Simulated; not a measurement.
**Ru_Al in Al2O3 (R-3c), charge +1**

How does the lattice of Al2O3 (R-3c) respond to Ru_Al at charge +1, and which states lie at the filling edge? The model is a cell of 80 host atoms with 1 Al taken out and 1 Ru put in.

Main program and level: unnamed code; plane-wave PAW DFT, PBEsol; relaxation and single points of a defect supercell at fixed charge in a uniform background.

**1. The starting structure**

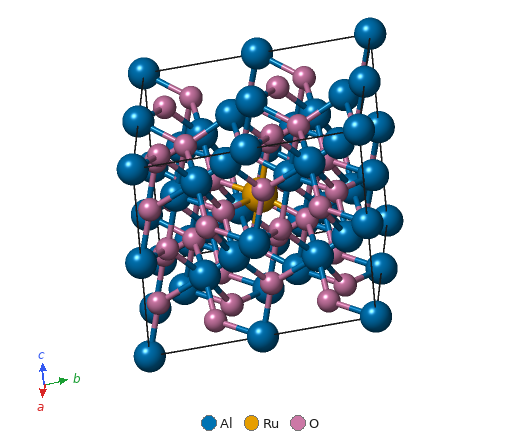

Start, viewed slightly off an axis; aluminium blue, ruthenium orange, oxygen pink. Bonds to atoms that aren't drawn are left out. Some periodic images of atoms are drawn too.

The cell holds 80 atoms: 31 Al, 1 Ru and 48 O. Its edges and angles: a = 10.278 Å, b = 10.278 Å, c = 10.278 Å, α = 55.3°, β = 55.3°, γ = 55.3°. It derives from Al2O3 (space group R-3c). Nearest the centre at fractional (0.426, 0.426, 0.426): Ru2 at 0.00 Å, O49 at 1.86 Å, O20 at 1.86 Å, O26 at 1.86 Å, O47 at 1.97 Å, O25 at 1.97 Å, O18 at 1.97 Å, Al1 at 2.66 Å. The cell carries charge +1.

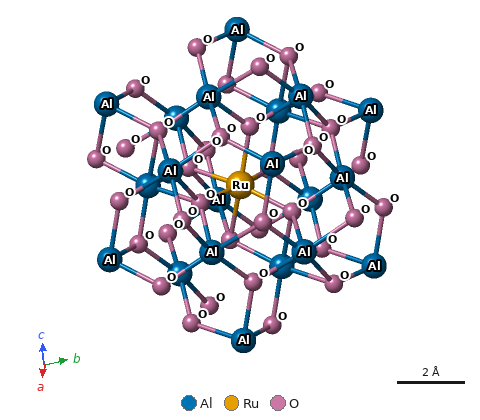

The atoms within 5 Å of the centre.

Screening for the image-charge correction: ε∞ = (3.29, 3.29, 3.26), ε0 = (9.66, 9.66, 11.75), from a response run on this crystal (DFPT, PBEsol) at that run's own cell.

The cell's shortest repeat is 9.5 Å.

**2. Relaxation, PBEsol**

Random displacements of about 0.05 Å break the site symmetry at the start, so that the relaxation can reach a distorted minimum if there is one. Forces are taken at one point at (¼, ¼, ¼). The cell holds 1 electron fewer than the neutral one, with a uniform background that keeps it neutral on the whole.

A first try with fixed occupations did not converge (60 cycles in all, 24 s). This run has a Fermi–Dirac width of 0.01 eV.

Input file qp1.relax_smeared/input.yaml:

```yaml
crystal:
  lattice:
    - [4.77330533, 2.75586912, 8.67524507]
    - [-4.77330533, 2.75586912, 8.67524507]
    - [0.0, -5.51173823, 8.67524507]
  atoms:
    - { symbol: Al, position: [0.3239766, 0.3239766, 0.3239766] }
    - { symbol: Ru, position: [0.4260234, 0.4260234, 0.4260234] }
    - { symbol: Al, position: [0.0739766, 0.0739766, 0.0739766] }
    - { symbol: Al, position: [0.1760234, 0.1760234, 0.1760234] }
    - { symbol: O, position: [0.22208415, 0.02791585, 0.375] }
    - { symbol: O, position: [0.47208415, 0.125, 0.27791585] }
    - { symbol: O, position: [0.02791585, 0.375, 0.22208415] }
    - { symbol: O, position: [0.375, 0.22208415, 0.02791585] }
    - { symbol: O, position: [0.125, 0.27791585, 0.47208415] }
    - { symbol: O, position: [0.27791585, 0.47208415, 0.125] }
    - { symbol: Al, position: [0.3239766, 0.3239766, 0.8239766] }
    - { symbol: Al, position: [0.4260234, 0.4260234, 0.9260234] }
    - { symbol: Al, position: [0.0739766, 0.0739766, 0.5739766] }
    - { symbol: Al, position: [0.1760234, 0.1760234, 0.6760234] }
    - { symbol: O, position: [0.22208415, 0.02791585, 0.875] }
    - { symbol: O, position: [0.47208415, 0.125, 0.77791585] }
    - { symbol: O, position: [0.02791585, 0.375, 0.72208415] }
    - { symbol: O, position: [0.375, 0.22208415, 0.52791585] }
    - { symbol: O, position: [0.125, 0.27791585, 0.97208415] }
    - { symbol: O, position: [0.27791585, 0.47208415, 0.625] }
    - { symbol: Al, position: [0.3239766, 0.8239766, 0.3239766] }
    - { symbol: Al, position: [0.4260234, 0.9260234, 0.4260234] }
    - { symbol: Al, position: [0.0739766, 0.5739766, 0.0739766] }
    - { symbol: Al, position: [0.1760234, 0.6760234, 0.1760234] }
    - { symbol: O, position: [0.22208415, 0.52791585, 0.375] }
    - { symbol: O, position: [0.47208415, 0.625, 0.27791585] }
    - { symbol: O, position: [0.02791585, 0.875, 0.22208415] }
    - { symbol: O, position: [0.375, 0.72208415, 0.02791585] }
    - { symbol: O, position: [0.125, 0.77791585, 0.47208415] }
    - { symbol: O, position: [0.27791585, 0.97208415, 0.125] }
    - { symbol: Al, position: [0.3239766, 0.8239766, 0.8239766] }
    - { symbol: Al, position: [0.4260234, 0.9260234, 0.9260234] }
    - { symbol: Al, position: [0.0739766, 0.5739766, 0.5739766] }
    - { symbol: Al, position: [0.1760234, 0.6760234, 0.6760234] }
    - { symbol: O, position: [0.22208415, 0.52791585, 0.875] }
    - { symbol: O, position: [0.47208415, 0.625, 0.77791585] }
    - { symbol: O, position: [0.02791585, 0.875, 0.72208415] }
    - { symbol: O, position: [0.375, 0.72208415, 0.52791585] }
    - { symbol: O, position: [0.125, 0.77791585, 0.97208415] }
    - { symbol: O, position: [0.27791585, 0.97208415, 0.625] }
    - { symbol: Al, position: [0.8239766, 0.3239766, 0.3239766] }
    - { symbol: Al, position: [0.9260234, 0.4260234, 0.4260234] }
    - { symbol: Al, position: [0.5739766, 0.0739766, 0.0739766] }
    - { symbol: Al, position: [0.6760234, 0.1760234, 0.1760234] }
    - { symbol: O, position: [0.72208415, 0.02791585, 0.375] }
    - { symbol: O, position: [0.97208415, 0.125, 0.27791585] }
    - { symbol: O, position: [0.52791585, 0.375, 0.22208415] }
    - { symbol: O, position: [0.875, 0.22208415, 0.02791585] }
    - { symbol: O, position: [0.625, 0.27791585, 0.47208415] }
    - { symbol: O, position: [0.77791585, 0.47208415, 0.125] }
    - { symbol: Al, position: [0.8239766, 0.3239766, 0.8239766] }
    - { symbol: Al, position: [0.9260234, 0.4260234, 0.9260234] }
    - { symbol: Al, position: [0.5739766, 0.0739766, 0.5739766] }
    - { symbol: Al, position: [0.6760234, 0.1760234, 0.6760234] }
    - { symbol: O, position: [0.72208415, 0.02791585, 0.875] }
    - { symbol: O, position: [0.97208415, 0.125, 0.77791585] }
    - { symbol: O, position: [0.52791585, 0.375, 0.72208415] }
    - { symbol: O, position: [0.875, 0.22208415, 0.52791585] }
    - { symbol: O, position: [0.625, 0.27791585, 0.97208415] }
    - { symbol: O, position: [0.77791585, 0.47208415, 0.625] }
    - { symbol: Al, position: [0.8239766, 0.8239766, 0.3239766] }
    - { symbol: Al, position: [0.9260234, 0.9260234, 0.4260234] }
    - { symbol: Al, position: [0.5739766, 0.5739766, 0.0739766] }
    - { symbol: Al, position: [0.6760234, 0.6760234, 0.1760234] }
    - { symbol: O, position: [0.72208415, 0.52791585, 0.375] }
    - { symbol: O, position: [0.97208415, 0.625, 0.27791585] }
    - { symbol: O, position: [0.52791585, 0.875, 0.22208415] }
    - { symbol: O, position: [0.875, 0.72208415, 0.02791585] }
    - { symbol: O, position: [0.625, 0.77791585, 0.47208415] }
    - { symbol: O, position: [0.77791585, 0.97208415, 0.125] }
    - { symbol: Al, position: [0.8239766, 0.8239766, 0.8239766] }
    - { symbol: Al, position: [0.9260234, 0.9260234, 0.9260234] }
    - { symbol: Al, position: [0.5739766, 0.5739766, 0.5739766] }
    - { symbol: Al, position: [0.6760234, 0.6760234, 0.6760234] }
    - { symbol: O, position: [0.72208415, 0.52791585, 0.875] }
    - { symbol: O, position: [0.97208415, 0.625, 0.77791585] }
    - { symbol: O, position: [0.52791585, 0.875, 0.72208415] }
    - { symbol: O, position: [0.875, 0.72208415, 0.52791585] }
    - { symbol: O, position: [0.625, 0.77791585, 0.97208415] }
    - { symbol: O, position: [0.77791585, 0.97208415, 0.625] }
  host:
    repeats: [2, 2, 2]
    atoms:
      - { symbol: Al, position: [0.6479532, 0.6479532, 0.6479532] }
      - { symbol: Al, position: [0.8520468, 0.8520468, 0.8520468] }
      # ... 8 more atoms of the perfect host
total_charge: 1
basis:
  ecutwfc: 420
  xc_grid: 2
hamiltonian:
  xc: pbesol
  pseudopotentials: { kind: paw, paw: { folder: soft_1 }, xc_functional: pbe }
kpoints:
  mp_grid: { grid: [1, 1, 1], shift: [0.25, 0.25, 0.25] }
scf:
  occupations: { method: fermi_dirac, width: 0.01 }
  max_iter: 60
output:
  forces: true
  charged_corrections:
    epsilon: [3.29, 3.29, 3.26]
    static_epsilon: [9.66, 9.66, 11.75]
    defect_position: [0.426023, 0.426023, 0.426023]
relax:
  f_tol: 0.02
  max_steps: 80
  random_displacement: { amplitude: 0.05, seed: 9180 }
checkpoint:
  write: "../qp1.relax_smeared.run"
  compress: false
  write_wavefunctions: true
  write_every: 100000
```

The run is started by

```bash
> dft run input.yaml --threads 4 --pin off --max-ram 15073MiB --backend cpu --events-out ev --progress --plain --runs-dir out
```

Numbers of over 12 decimals in the logs are rounded to 6 here.

Log:

```text
[... repeated set-up lines and file paths are left out, and long positions are rounded to six places ...]
Engine: dft, aarch64-unknown-linux-gnu
Pseudopotentials: kind: paw
Pseudopotential: Al, paw, valence charge 3, recommended cutoff 420 eV (normal), soft_1/Al.paw
Pseudopotential: Ru, paw, valence charge 16, recommended cutoff 420 eV (normal), soft_1/Ru.paw
Pseudopotential: O, paw, valence charge 6, recommended cutoff 420 eV (normal), soft_1/O.paw
Functional definition: PBEsol
  exchange = pbesol_x
  correlation = pbesol_c
Crystal: 80 atoms, lattice volume = 684.717 Å³
Basis set: ecut = 420 eV, 13355 PW (Γ), exchange–correlation on 144×144×144 points (8 copies of the dense FFT grid, shifted against one another)
Bands: 278, of which v1, the nominal top of the filled ones, is band 198 counted from 1 (197 counted from 0)
Symmetry: 1 space group operations
k-points: 1
Non-local potential: Al, projectors of the file, l = 0: 2, l = 1: 2, l = 2: 1
Non-local potential: Ru, projectors of the file, l = 0: 3, l = 1: 2, l = 2: 2, l = 3: 1
Non-local potential: O, projectors of the file, l = 0: 2, l = 1: 2, l = 2: 1
PAW form: soft (Blöchl's): semilocal exchange-correlation on the pseudo side does not see the compensation charge
PAW frozen core: Al, regenerated for the run's functional, and the local potential with it (the file was generated under x = pbe(κ = 0.804, μ = 0.219515), c = pbe(β = 0.066725))
PAW frozen core: Ru, regenerated for the run's functional, and the local potential with it (the file was generated under x = pbe(κ = 0.804, μ = 0.219515), c = pbe(β = 0.066725))
PAW frozen core: O, regenerated for the run's functional, and the local potential with it (the file was generated under x = pbe(κ = 0.804, μ = 0.219515), c = pbe(β = 0.066725))
PAW one-centre angular grid: Al, 110 points (default); XC on 64 Gauss nodes
PAW one-centre angular grid: Ru, 590 points (default); XC on 64 Gauss nodes
PAW one-centre angular grid: O, 110 points (default); XC on 64 Gauss nodes
Initial density: superposition of atomic densities (chi_scale 0.1, normalization cell, long waves kept (reshape's long-wave potential 0.28 eV rms))
Initial wavefunctions: pseudopotential atomic-orbital guess
Functional: x = pbesol(κ = 0.804, μ = 0.123457), c = pbesol(β = 0.046)
SCF iter   1: F=—  HF=-49149.894830 eV  |F-HF|=—  |Δ(HF+E_count)|=         —  Δρ=1.23e-1  dr2=9.46e1  ethr=3.10e-3  ⟨swp⟩=6.0  Hψ=1173  notcnv=0  defer=57
preconditioner: auto → Resta (q_TF=auto, 2.490 Å⁻¹)  ε∞=3.4  [insulator: Δε(μ)=0.128 eV  Ē_g=17.919 eV  σ=0.010 eV  W_gap=1.00  n_scr=174 (ndim 8)  ℏωp=28.0 eV  f_vac=0.000  D(μ)=0.67/eV (n_scr^D=0)  ε∞_Penn≈3.4]
SCF iter   2: F=—  HF=-49126.638413 eV  |F-HF|=—  |Δ(HF+E_count)|=    2.33e1  Δρ=5.29e-2  dr2=1.49e1  ethr=3.10e-3  ⟨swp⟩=2.0  Hψ=522  notcnv=0  defer=75
SCF iter   3: F=—  HF=-49123.906827 eV  |F-HF|=—  |Δ(HF+E_count)|=    2.73e0  Δρ=3.80e-2  dr2=3.90e0  ethr=3.10e-3  ⟨swp⟩=2.0  Hψ=406  notcnv=0  defer=75
SCF iter   4: F=—  HF=-49122.991683 eV  |F-HF|=—  |Δ(HF+E_count)|=   9.15e-1  Δρ=3.13e-2  dr2=2.69e0  ethr=9.85e-4  ⟨swp⟩=2.0  Hψ=521  notcnv=0  defer=75
SCF iter   5: F=—  HF=-49123.015781 eV  |F-HF|=—  |Δ(HF+E_count)|=   2.41e-2  Δρ=2.36e-2  dr2=1.35e0  ethr=6.78e-4  ⟨swp⟩=3.0  Hψ=407  notcnv=0  defer=75
SCF iter   6: F=—  HF=-49123.065619 eV  |F-HF|=—  |Δ(HF+E_count)|=   4.98e-2  Δρ=2.91e-2  dr2=2.08e0  ethr=3.41e-4  ⟨swp⟩=2.0  Hψ=520  notcnv=0  defer=75
SCF iter   7: F=—  HF=-49122.843560 eV  |F-HF|=—  |Δ(HF+E_count)|=   2.22e-1  Δρ=1.61e-2  dr2=6.50e-1  ethr=3.41e-4  ⟨swp⟩=2.0  Hψ=205  notcnv=0  defer=75
SCF iter   8: F=—  HF=-49122.858208 eV  |F-HF|=—  |Δ(HF+E_count)|=   1.46e-2  Δρ=1.98e-2  dr2=9.35e-1  ethr=1.64e-4  ⟨swp⟩=2.0  Hψ=403  notcnv=0  defer=75
SCF iter   9: F=—  HF=-49122.727838 eV  |F-HF|=—  |Δ(HF+E_count)|=   1.30e-1  Δρ=1.19e-2  dr2=3.54e-1  ethr=1.64e-4  ⟨swp⟩=2.0  Hψ=322  notcnv=0  defer=75
SCF iter  10: F=—  HF=-49122.746613 eV  |F-HF|=—  |Δ(HF+E_count)|=   1.88e-2  Δρ=1.87e-2  dr2=7.92e-1  ethr=8.93e-5  ⟨swp⟩=2.0  Hψ=403  notcnv=0  defer=75  recentre
SCF iter  11: F=—  HF=-49122.706817 eV  |F-HF|=—  |Δ(HF+E_count)|=   3.98e-2  Δρ=1.05e-2  dr2=2.60e-1  ethr=8.93e-5  ⟨swp⟩=2.0  Hψ=403  notcnv=0  defer=75
SCF iter  12: F=—  HF=-49122.702330 eV  |F-HF|=—  |Δ(HF+E_count)|=   4.49e-3  Δρ=9.46e-3  dr2=2.33e-1  ethr=6.57e-5  ⟨swp⟩=2.0  Hψ=205  notcnv=0  defer=75
SCF iter  13: F=—  HF=-49122.694520 eV  |F-HF|=—  |Δ(HF+E_count)|=   7.81e-3  Δρ=3.63e-3  dr2=3.48e-2  ethr=5.89e-5  ⟨swp⟩=1.0  Hψ=203  notcnv=0  defer=75
SCF iter  14: F=—  HF=-49122.693682 eV  |F-HF|=—  |Δ(HF+E_count)|=   8.37e-4  Δρ=1.90e-3  dr2=9.24e-3  ethr=8.78e-6  ⟨swp⟩=1.0  Hψ=203  notcnv=0  defer=75
SCF iter  15: F=—  HF=-49122.694454 eV  |F-HF|=—  |Δ(HF+E_count)|=   7.71e-4  Δρ=2.63e-3  dr2=1.83e-2  ethr=2.33e-6  ⟨swp⟩=1.0  Hψ=203  notcnv=0  defer=75
SCF iter  16: F=—  HF=-49122.694492 eV  |F-HF|=—  |Δ(HF+E_count)|=   3.82e-5  Δρ=2.53e-3  dr2=1.67e-2  ethr=2.33e-6  ⟨swp⟩=1.0  Hψ=203  notcnv=0  defer=75
SCF iter  17: F=—  HF=-49122.693867 eV  |F-HF|=—  |Δ(HF+E_count)|=   6.25e-4  Δρ=8.23e-4  dr2=1.65e-3  ethr=2.33e-6  ⟨swp⟩=1.0  Hψ=203  notcnv=0  defer=75
SCF iter  18: F=—  HF=-49122.693824 eV  |F-HF|=—  |Δ(HF+E_count)|=   4.36e-5  Δρ=3.00e-4  dr2=2.31e-4  ethr=4.17e-7  ⟨swp⟩=1.0  Hψ=203  notcnv=0  defer=75
SCF iter  19: F=—  HF=-49122.693822 eV  |F-HF|=—  |Δ(HF+E_count)|=   1.74e-6  Δρ=2.41e-4  dr2=1.59e-4  ethr=5.83e-8  ⟨swp⟩=1.0  Hψ=203  notcnv=0  defer=75
SCF iter  20: F=-49122.693811 eV  HF=-49122.693815 eV  |F-HF|=4.63e-6  |Δ(HF+E_count)|=   6.48e-6  Δρ=4.59e-5  dr2=6.30e-6  ethr=2.53e-9  ⟨swp⟩=3.0  Hψ=685  notcnv=0
SCF 1 converged in 20 iterations: F = -49122.693811 eV  dr2 = 6.30e-6
  greatest PAW one-centre occupation: 1.000 electrons in one spin orbital (limit 2), on the Ru atom at site 1 (counted from 0), in its partial waves of l = 0
relax step   1: F+E_penalty+E_count = -49122.69381081 eV  Δ(F+E_penalty+E_count) = +0.000e0 eV  max|allowed force component| = 2.213e0 eV/Å  Δτ_max = 0.0000 Å  (20 SCF iters, dr2 threshold 1.00e-5 eV, accepted)
[... the SCF cycles and remarks between the steps are left out from here to the last step ...]
relax step   2: F+E_penalty+E_count = -49124.42641168 eV  Δ(F+E_penalty+E_count) = -1.733e0 eV  max|allowed force component| = 1.326e0 eV/Å  Δτ_max = 0.0687 Å  (17 SCF iters, dr2 threshold 1.00e-4 eV, accepted)
relax step   3: F+E_penalty+E_count = -49125.22023518 eV  Δ(F+E_penalty+E_count) = -7.938e-1 eV  max|allowed force component| = 1.218e-1 eV/Å  Δτ_max = 0.0616 Å  (16 SCF iters, dr2 threshold 1.00e-4 eV, accepted)
relax step   4: F+E_penalty+E_count = -49125.22578007 eV  Δ(F+E_penalty+E_count) = -5.545e-3 eV  max|allowed force component| = 2.758e-2 eV/Å  Δτ_max = 0.0129 Å  (18 SCF iters, dr2 threshold 9.28e-7 eV, accepted)
SCF iter   1: F=—  HF=-49125.225637 eV  |F-HF|=—  |Δ(HF+E_count)|=         —  Δρ=1.45e-3  dr2=5.84e-3  ethr=3.81e-6  ⟨swp⟩=4.0  Hψ=456  notcnv=0  defer=75
SCF iter   2: F=—  HF=-49125.232096 eV  |F-HF|=—  |Δ(HF+E_count)|=   6.46e-3  Δρ=9.10e-3  dr2=2.18e-1  ethr=1.47e-6  ⟨swp⟩=2.0  Hψ=521  notcnv=0  defer=75  recentre
SCF iter   3: F=—  HF=-49125.225535 eV  |F-HF|=—  |Δ(HF+E_count)|=   6.56e-3  Δρ=6.27e-4  dr2=1.02e-3  ethr=1.47e-6  ⟨swp⟩=2.0  Hψ=404  notcnv=0  defer=75
SCF iter   4: F=—  HF=-49125.225501 eV  |F-HF|=—  |Δ(HF+E_count)|=   3.48e-5  Δρ=1.17e-4  dr2=6.72e-5  ethr=2.57e-7  ⟨swp⟩=1.0  Hψ=203  notcnv=0  defer=75
SCF iter   5: F=—  HF=-49125.225986 eV  |F-HF|=—  |Δ(HF+E_count)|=   4.86e-4  Δρ=4.69e-4  dr2=5.41e-4  ethr=1.70e-8  ⟨swp⟩=2.0  Hψ=401  notcnv=0  defer=75
SCF iter   6: F=—  HF=-49125.225978 eV  |F-HF|=—  |Δ(HF+E_count)|=   8.19e-6  Δρ=4.14e-4  dr2=4.63e-4  ethr=1.70e-8  ⟨swp⟩=2.0  Hψ=400  notcnv=0  defer=75
SCF iter   7: F=—  HF=-49125.225967 eV  |F-HF|=—  |Δ(HF+E_count)|=   1.09e-5  Δρ=1.82e-4  dr2=7.46e-5  ethr=1.70e-8  ⟨swp⟩=1.0  Hψ=203  notcnv=0  defer=75
SCF iter   8: F=—  HF=-49125.225965 eV  |F-HF|=—  |Δ(HF+E_count)|=   1.61e-6  Δρ=1.14e-4  dr2=3.39e-5  ethr=1.70e-8  ⟨swp⟩=1.0  Hψ=203  notcnv=0  defer=75
SCF iter   9: F=—  HF=-49125.225965 eV  |F-HF|=—  |Δ(HF+E_count)|=   9.28e-7  Δρ=5.60e-5  dr2=7.74e-6  ethr=8.57e-9  ⟨swp⟩=1.0  Hψ=203  notcnv=0  defer=75
SCF iter  10: F=—  HF=-49125.225964 eV  |F-HF|=—  |Δ(HF+E_count)|=   2.65e-7  Δρ=8.53e-6  dr2=4.38e-7  ethr=1.96e-9  ⟨swp⟩=1.0  Hψ=203  notcnv=0  defer=75
SCF iter  11: F=—  HF=-49125.225964 eV  |F-HF|=—  |Δ(HF+E_count)|=   3.12e-8  Δρ=5.18e-6  dr2=1.76e-7  ethr=1.11e-10  ⟨swp⟩=1.0  Hψ=203  notcnv=0  defer=75
SCF iter  12: F=—  HF=-49125.225964 eV  |F-HF|=—  |Δ(HF+E_count)|=   7.44e-8  Δρ=3.76e-5  dr2=3.80e-6  ethr=2.53e-11  ⟨swp⟩=4.0  Hψ=681  notcnv=0  recentre
SCF iter  13: F=-49125.225964 eV  HF=-49125.225964 eV  |F-HF|=1.12e-8  |Δ(HF+E_count)|=   1.04e-7  Δρ=1.53e-6  dr2=1.41e-8  ethr=2.53e-11  ⟨swp⟩=2.0  Hψ=881  notcnv=0
SCF 5 converged in 13 iterations: F = -49125.225964 eV  dr2 = 1.41e-8
relax step   5: F+E_penalty+E_count = -49125.22596421 eV  Δ(F+E_penalty+E_count) = -1.841e-4 eV  max|allowed force component| = 4.123e-3 eV/Å  Δτ_max = 0.0018 Å  (13 SCF iters, accepted)
NSCF: frozen V_eff on 1 k-points
the band table was solved once a step of the walk had ended and its energy, with any forces and stress, was formed, with the checks that follow a solve (1325 applications of the Hamiltonian). They found nothing against the state; [...]
SCF converged after 13 iterations
Free energy (F): -49125.225964 eV
Harris-Foulkes:  -49125.225964 eV  (|F-HF|=1.12e-8)
Internal energy: -49125.191743 eV  (E = F + TS)
E sigma→0 (E₀):  -49125.208853 eV
Entropy (-TS):   -0.034222 eV (-0.428 meV/atom)
Fermi energy:    9.241842 eV
--- Per-component energies (eV) ---
  E_band       = 247.693171
  E_kinetic    = 9510.793635
  E_local      = -18339.120096  (includes V_loc(G=0)·N_el)
  E_nonlocal   = 3230.877063
  E_hartree    = 6966.757268
  E_xc         = -4798.710369
  E_vxc        = -5582.632763  (∫ρ·V_xc dr)
  E_paw        = -25159.950362  (= ΣΔE_a)
  E_vpaw       = -2505.778979  (= ΣTr[D̂ρ^β])
  E_aug_tail   = 0.038847  (compensation charges beyond the density's cutoff)
  E_ewald      = -20538.418156
  E_core_change = 2.540427  (= ΣΔE_core)
  E_smearing   = -0.034222  (= −TS)
  E_closure    = 0.000000  (closes the sum)
  E_deformation_potential = 18.804681  (in the stress; not in F)
  Σ components = -49125.225964   (vs F -49125.225964, Δ=0.00e0)
--- Forces (eV/Å), atoms counted from 1 ---
  atom   1  Al    -0.00000010    -0.00070105     0.00320590
  atom   2  Ru     0.00043117     0.00116900    -0.00412257
  [... 15 atoms left out ...]
  atom  18  O      0.00103222    -0.00164722    -0.00090525
  [... 1 atom left out ...]
  atom  20  O     -0.00055382     0.00188088     0.00039156
  [... 4 atoms left out ...]
  atom  25  O     -0.00123078     0.00043014    -0.00005401
  atom  26  O      0.00137708    -0.00002784    -0.00151166
  [... 20 atoms left out ...]
  atom  47  O     -0.00139325     0.00138065     0.00173941
  [... 1 atom left out ...]
  atom  49  O     -0.00190823    -0.00098216    -0.00034955
  [... 3 atoms left out ...]
  atom  53  Al     0.00108652    -0.00192272    -0.00173125
  [... 9 atoms left out ...]
  atom  63  Al    -0.00124954     0.00000904     0.00017990
  [... 17 atoms left out ...]
  max |Σ_I F_I| component: 1.14e-5 eV/Å
--- Charged-cell corrections in eV (Makov–Payne, q = +1.000 e, ε = [9.660, 9.660, 11.750]) ---
  F (periodic)     = -49125.225964  (uncorrected; the corrections below are reported, never added to it)
  E_corr1          = +0.228800  (monopole, q²α_M/2ε̄L, of the cell on which ε is isotropic)
  F Makov-Payne    = -49124.997165  (F + E_corr1; no measured alignment; for a localised charge, not one spread in a band: unchecked)
  no potential alignment in this run, which stands beside a crystal: run the host's input off dft write-host-input, and read the two finished runs by dft place-levels (neither reads a slab, a wire or a sheet, whose cell leaves a vacuum)
--- Band table (eV) ---
  k-point 0: bands = ["-64.0414", "-34.2222", "-34.0504", "-34.0494", [... 270 left out ...] "20.7029", "20.7824", "20.8139", "20.9577"]
--- Relaxed structure (5 steps of the walk, 5 accepted, 0 SCFs on fresh bases) ---
  F+E_penalty+E_count = -49125.22596421 eV   max|allowed force component| = 4.123e-3 eV/Å
  atoms:
    - { symbol: Al, position: [0.320443, 0.319876, 0.320825] }
    - { symbol: Ru, position: [0.423632, 0.423082, 0.424054] }
    [... 15 atoms left out ...]
    - { symbol: O, position: [0.376558, 0.213369, 0.530230] }
    [... 1 atom left out ...]
    - { symbol: O, position: [0.273665, 0.470958, 0.633307] }
    [... 4 atoms left out ...]
    - { symbol: O, position: [0.213918, 0.529260, 0.376961] }
    - { symbol: O, position: [0.471537, 0.632314, 0.274099] }
    [... 20 atoms left out ...]
    - { symbol: O, position: [0.529832, 0.375968, 0.214329] }
    [... 1 atom left out ...]
    - { symbol: O, position: [0.632894, 0.273089, 0.471954] }
    [... 3 atoms left out ...]
    - { symbol: Al, position: [0.577834, 0.066618, 0.578201] }
    [... 9 atoms left out ...]
    - { symbol: Al, position: [0.577818, 0.577241, 0.067568] }
    [... 17 atoms left out ...]
```

Run time: 61 s. Hardware: 4 threads of Arm Neoverse V2, shared host; peak memory 1.4 GiB.

(Continued in part 2 of 2.)

[Logs are printed without paths, hosts, clocks, repeated set-up lines and the standing remarks that a program may print on its own settings, such as how far it seeks lower states.]

[Hosts, paths, dates, database ids (printed as entryN), source tags and the programs' standing remarks are cut or masked in the printed files.]

[A defect's name tells the site on which it was built; relaxed atoms can leave that site.]

[For some hosts the program warned that the k-mesh of the response run may be too coarse for force constants and the static dielectric constant; such warnings are not shown here.]
